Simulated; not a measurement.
# H_C in SiC (F-43m), charge −1, part 2 of 2

How does the lattice of SiC (F-43m) respond to H_C at charge −1, and which states lie at the filling edge? The model is a cell of 54 host atoms with 1 C taken out and 1 H put in.

Plane-wave PAW DFT, r2SCAN; relaxation and single points of a defect supercell at fixed charge in a uniform background.

So far: The structure; Relaxation, r2SCAN.

**2. Relaxation, r2SCAN (continued)**

Level of this step: plane-wave PAW DFT, r2SCAN; relaxation of all atoms of a defect supercell at fixed charge in a uniform background; PAW set soft_1.

The steps of the relaxation:

```
step  energy less that of the first step (eV)  largest force component (eV/Å)
   1                                   0.0000                          2.0925
   2                                  -1.2357                          1.1621
   3                                  -1.7987                          0.8240
   4                                  -2.1084                          0.8394
   5                                  -2.3118                          1.3846
   6                                  -2.4822                          0.6987
   7                                  -2.6132                          0.3963
   8                                  -2.6812                          0.5307
   9                                  -2.7492                          0.4490
  10                                  -2.7913                          0.3189
  11                                  -2.8148                          0.2414
  12                                  -2.8253                          0.1027
  13                                  -2.8214                          0.1601
  14                                  -2.8273                          0.0297
  15                                  -2.8277                          0.0201
  16                                  -2.8279                          0.0098
```

Relaxation step 13 was tried and not accepted.

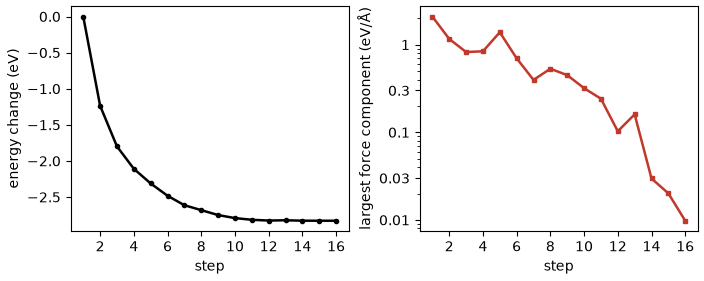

Energy and largest force along the relaxation.

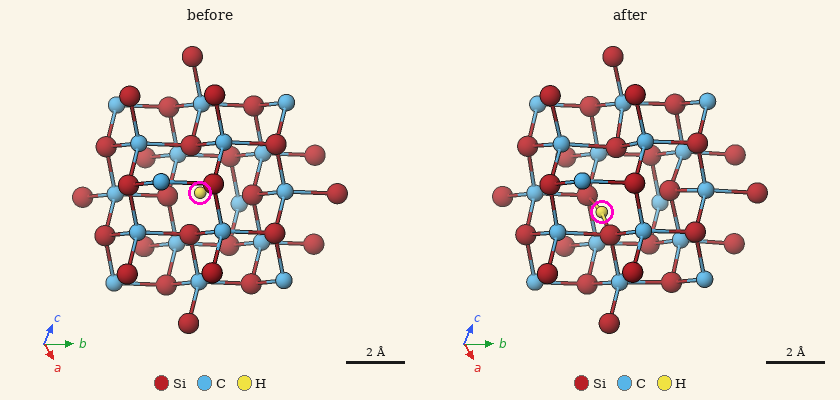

Before and after: the atoms that start within 5 Å of the centre. H28, which moves most, is ringed if it is among them.

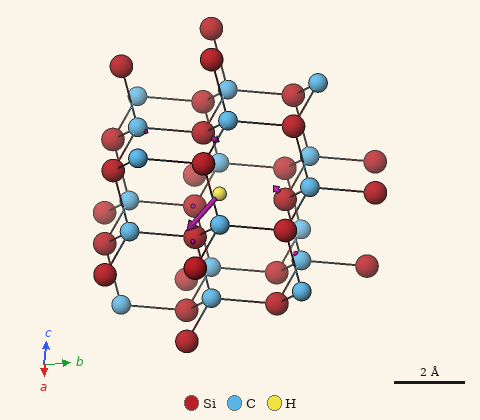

Displacements in the relaxation from the typed sites near the centre, exaggerated, the mean shift taken out; the longest in the cell stands for 0.96 Å.

The atoms that moved most (Å, from the sites as typed, ahead of the random displacement, the mean shift of all atoms taken out):

```
atom      dx      dy      dz  length
 H28  -0.956  -0.003   0.000   0.956
Si33   0.037   0.138  -0.142   0.202
Si29   0.037  -0.136   0.143   0.201
 C32   0.017   0.061  -0.061   0.088
 C24   0.017  -0.061   0.061   0.088
Si27  -0.020  -0.044  -0.039   0.062
Si45  -0.016   0.043   0.039   0.060
 C54   0.057  -0.007  -0.008   0.058
```

The largest force component ends at 0.0098 eV/Å, within the tolerance of 0.02 eV/Å. The energy fell by 2.83 eV, counted from the randomly displaced start.

Neighbours of H28 at the end:

```
atom  distance (Å)
Si27         1.605
Si45         1.607
Si33         2.475
Si29         2.479
 C44         2.533
 C22         2.533
 C26         2.534
 C40         2.537
```

**3. Single point**

This run also reports how far each state near the gap is spread.

The input, qm1.point/input.yaml:

```yaml
crystal:
  checkpoint: "../qm1.relax.run"
  host: checkpoint
total_charge: -1
basis:
  ecutwfc: 500
  xc_grid: 2
hamiltonian:
  xc: r2scan
  pseudopotentials: { kind: paw, paw: { folder: soft_1 } }
kpoints:
  mp_grid: { grid: [2, 2, 2], shift: [0.5, 0.5, 0.5] }
scf:
  occupations: { method: fixed }
  max_iter: 100
output:
  forces: true
  eigenvalues: true
  charged_corrections:
    epsilon: 7.06
    static_epsilon: 10.43
    defect_position: [0.416667, 0.416667, 0.416667]
  eigenstates: { localisation: true }
  populations: true
  band_densities: [{ bands: [v1, v1] }, { bands: [c1, c1] }]
  write_density: true
  write_potential: true
  volumetric_format: npy
  elf: true
checkpoint:
  read: "../qm1.relax.run"
  write: "../qm1.point.run"
  compress: false
  write_wavefunctions: false
  write_every: 100000
```

Launch:

```bash
$ dft run input.yaml --threads 4 --pin off --max-ram 7536MiB --backend cpu --events-out ev --progress --plain --runs-dir out
```

Numbers of over 12 decimals in the logs are rounded to 6 here.

The log of the run:

```text
[...]
crystal.checkpoint: the structure is that of <dir>, a `relax` run, at its step 16: its result, under r2scan at a charge of -1 e; 54 atoms read, 0 with a starting moment; crystal.structure_sha256 for this input is
[...]
Crystal: 54 atoms, lattice volume = 558.142 Å³
Basis set: ecut = 500 eV, 14163 PW (Γ), exchange–correlation on 144×144×144 points (8 copies of the dense FFT grid, shifted against one another)
Bands: 161, of which v1, the nominal top of the filled ones, is band 107 counted from 1 (106 counted from 0)
Symmetry: 1 space group operations
[...]
k-points: 4 of 8 (time reversal used)
[...]
SCF iter   1: F=—  HF=-23813.869825 eV  |F-HF|=—  |Δ(HF+E_count)|=         —  Δρ=8.21e-7  dr2=2.88e-9  dr2_τ=1.97e-10  ethr=4.27e-12  ⟨swp⟩=3.0  Hψ=1509  notcnv=0
[...]
SCF iter   2: F=-23813.869825 eV  HF=-23813.869825 eV  |F-HF|=9.79e-10  |Δ(HF+E_count)|=   1.41e-9  Δρ=5.09e-7  dr2=1.12e-9  dr2_τ=1.48e-11  ethr=1.35e-12  ⟨swp⟩=7.0  Hψ=3096  notcnv=0
SCF 1 converged in 2 iterations: F = -23813.869825 eV  dr2 = 1.12e-9
[...]
SCF converged after 2 iterations
Free energy (F): -23813.869825 eV
[...]
Internal energy: -23813.869825 eV  (E = F + TS)
E sigma→0 (E₀):  -23813.869825 eV
Fermi energy:    11.328190 eV
[...]
--- Forces (eV/Å), atoms counted from 1 ---
  atom   1  Si     0.00129921    -0.00237335    -0.00056273
  atom   2  C      0.00093996     0.00016239     0.00053736
  [... 9 atoms left out ...]
  atom  12  C     -0.00144189    -0.00424797     0.00347569
  [... 11 atoms left out ...]
  atom  24  C      0.00066431     0.00070514     0.00353976
  [... 2 atoms left out ...]
  atom  27  Si    -0.00098256    -0.00846452    -0.00860708
  atom  28  H      0.00070060     0.00510115     0.00243642
  atom  29  Si     0.00588172    -0.00715352    -0.00532650
  atom  30  C     -0.00976054    -0.00691275    -0.00441103
  [... 1 atom left out ...]
  atom  32  C      0.00229242     0.00092754    -0.00390720
  atom  33  Si     0.00427848     0.00796329     0.00671453
  atom  34  C     -0.00241965    -0.00085231    -0.00467896
  [... 10 atoms left out ...]
  atom  45  Si    -0.00327063     0.00703647     0.00428273
  [... 9 atoms left out ...]
  max |Σ_I F_I| component: 1.82e-3 eV/Å
--- Charged-cell corrections in eV (Makov–Payne, q = -1.000 e, ε = 7.060 of the electrons, 10.430 with the ions) ---
[...]
E_corr1          = +0.357746  (monopole, q²α_M/2εL)
  F Makov-Payne    = n/a  (the rows are of the electrons' constant alone; dft place-levels tells what screens the charge)
[...]
--- Band table (eV) ---
[...]
[... further k-points left out ...]
--- Löwdin populations: 54 sites ---
  site symbol       q [e]
     0     Si      2.9618
     1      C      4.9788
  [... 9 atoms left out ...]
    11      C      4.9697
  [... 11 atoms left out ...]
    23      C      4.9270
  [... 2 atoms left out ...]
    26     Si      3.3090
    27      H      1.1190
    28     Si      3.3157
    29      C      4.9747
  [... 1 atom left out ...]
    31      C      4.9272
    32     Si      3.3150
    33      C      4.9738
  [... 10 atoms left out ...]
    44     Si      3.3093
  [... 9 atoms left out ...]
  spilling = 0.010572 (of n_electrons = 214.000000)
--- Band densities, each state counted as filled ---
  window                                       electrons  max residual (eV)  cut levels
  bands: [v1, v1]                               2.000000             2.6e-9           0
  bands: [c1, c1]                               2.000000             1.5e-5           0
```

The job ended after 17 s (4 threads of Intel Xeon Platinum 8259CL at 2.50GHz (Skylake/Cascade Lake), shared host; peak memory 2.4 GiB; 66 s of CPU time).

States next to the filling edge at the first k-point, on the run's own zero (eigenstates.tsv). The participation number counts the atoms that a state is spread over, of 54; bands count from 0.

```
spin  band  energy (eV)  occupation  participation  largest share on  share
both   101        8.523        2.00           35.6               C54   0.05
both   102        8.537        2.00           33.5               C54   0.06
both   103        8.944        2.00           34.8               C18   0.05
both   104        8.974        2.00           34.9                C6   0.04
both   105        9.742        2.00           14.4               H28   0.14
both   106       11.328        2.00           13.2              Si27   0.16
both   107       11.970        0.00           45.2              Si29   0.05
both   108       12.111        0.00           49.2              Si29   0.03
both   109       12.217        0.00           49.2              Si27   0.03
both   110       12.396        0.00           14.4              Si29   0.15
both   111       12.737        0.00           46.0              Si29   0.05
```

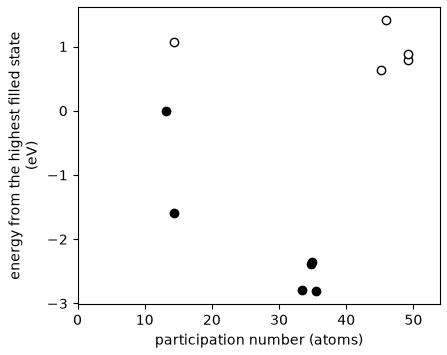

States next to the filling edge at the first k-point: energy against spread. Filled marks are occupied, open marks empty.

Under r2SCAN at the first k-point of a 2×2×2 shifted mesh, the highest filled state is spread over 13 of 54 atoms, and the lowest empty one, 0.64 eV above it, is spread over 45 of 54 atoms.

Löwdin populations of the atoms near the centre, and their excess over far atoms of the same element, which can also hold differences between inequivalent host sites (the log counts sites from 0):

```
atom  distance from the centre (Å)  electrons  excess
 H28                          0.96      1.119       -
Si29                          1.74      3.316   0.354
Si33                          1.75      3.315   0.353
Si45                          1.95      3.309   0.348
Si27                          1.95      3.309   0.347
 C24                          2.99      4.927  -0.053
 C32                          3.00      4.927  -0.053
 C12                          3.09      4.970  -0.011
```

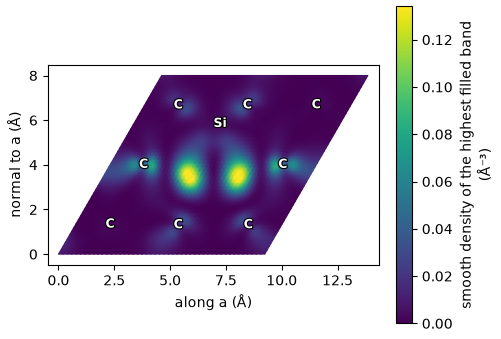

Smooth density of the highest filled band in the ac plane at fractional y = 0.417, through the centre, with atoms of C and Si within 0.45 Å of it.

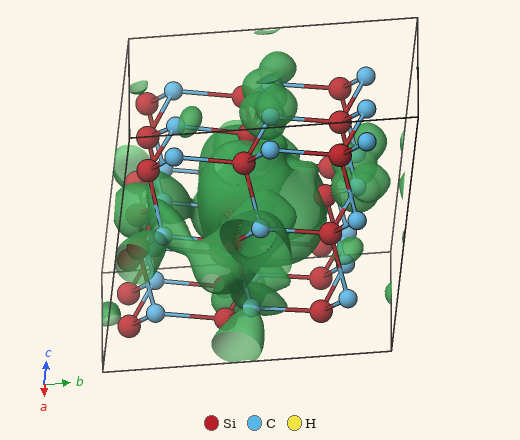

Surface of smooth density of the highest filled band = 0.007 Å⁻³, which holds about 70 % of the integral of its size.

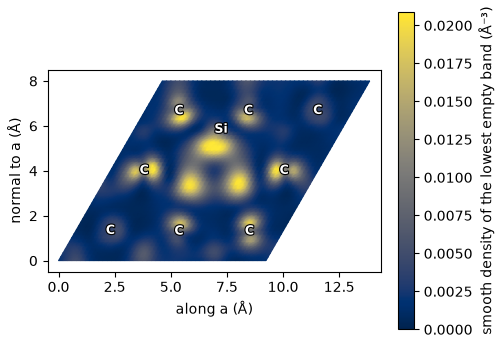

Smooth density of the lowest empty band in the ac plane at fractional y = 0.417, through the centre, with atoms of C and Si within 0.45 Å of it.

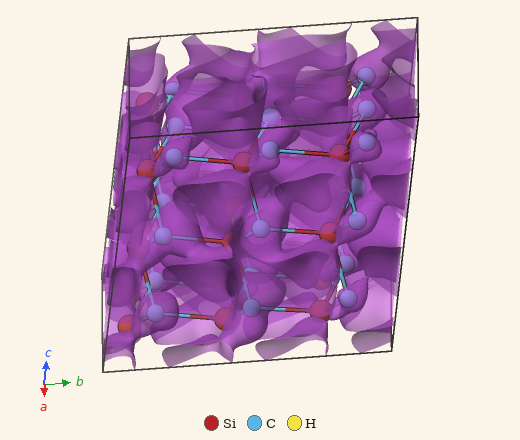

Surface of smooth density of the lowest empty band = 0.0035 Å⁻³, which holds about 70 % of the integral of its size.

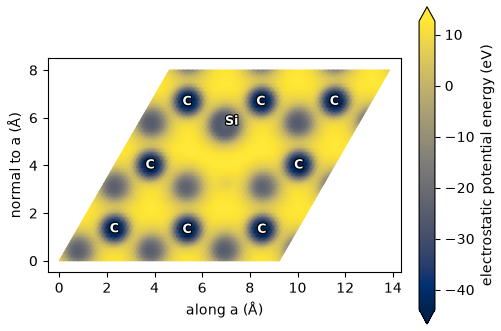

Electrostatic potential energy in the ac plane at fractional y = 0.417, through the centre, with atoms of C and Si within 0.45 Å of it. With pseudopotentials it is smooth inside the atoms' cores, unlike the true potential.

From the caveats of place-levels on the r2SCAN run of this state at a 2×2×2 shifted mesh, each cut to its opening words:

- charge −1: it parts from the run at its places by a charge that spreads by about 1.5 Å along one vector (1.3 Å or more is wide), by its potential at epsilon 7.06, taken [...]
- charge −1: a band-filling correction moves a carrier to the host's band edge, which changes its energy by -0.351 eV
- charge −1: its alignment with the host at atomic sites is doubtful: the mean over the far sites moves by +0.0808 eV from their farther parts to their nearer, more than [...]

**4. Outcome**

| Item | Value |
| --- | --- |
| charge | −1 |
| total moment | none, the run has no spin polarisation |
| energy gained in the first finished relaxation of this state as set up | 2.83 eV, from the randomly displaced start |
| largest displacement from the ideal sites | 0.96 Å |
| neighbours of H28 | Si 1.60, Si 1.61, Si 2.48, Si 2.48, C 2.53, C 2.53, C 2.53, C 2.54 Å |
| move of H28 off its site | 0.96 Å |
| highest filled state at the first k-point | spread over 13 of 54 atoms |
| lowest empty state at the first k-point | 0.64 eV above it, spread over 45 of 54 atoms |

What this shows: At charge −1 the cell relaxes by 2.83 eV from its start (a figure that depends in part on that start) in its first finished relaxation; after the last one (r2SCAN) atoms stand up to 0.96 Å from the ideal sites; at the first k-point the highest filled state is spread over 13 of 54 atoms and the lowest empty one lies 0.64 eV above it. place-levels (r2SCAN) holds charge −1 at 0 μB (lowest) and 2 μB (0.13 eV over the lowest), and puts (0/−1) at 1.97 eV (with band filling) above the valence top, with a gap of 1.71 eV. The energy fell by 2.828 eV from the randomly displaced start; against the sites as typed, H28 ends farthest off, by 0.96 Å, once the mean shift is taken out. H28 ends 0.96 Å from where it was put, so the defect's name tells the start alone. Against a neutral run at the same places, place-levels reads the difference in charge as wide (1.49 Å where it is widest against the cell, wide from 1.31 Å); the carrier so read can be that of either run. Under r2SCAN at a 2×2×2 shifted mesh, the place-levels run that reads this state adds a band-filling term of -0.35 eV, which it does where it finds carriers beyond a band edge of the host. Limits: r2SCAN makes the gap too small and tends to spread out bound carriers.

[Logs are printed without paths, hosts, clocks, repeated set-up lines and the standing remarks that a program may print on its own settings, such as how far it seeks lower states.]

[Hosts, paths, dates, database ids (printed as entryN), source tags and the programs' standing remarks are cut or masked in the printed files.]

[A defect's name tells the site on which it was built; relaxed atoms can leave that site.]

[For some hosts the program warned that the k-mesh of the response run may be too coarse for force constants and the static dielectric constant; such warnings are not shown here.]
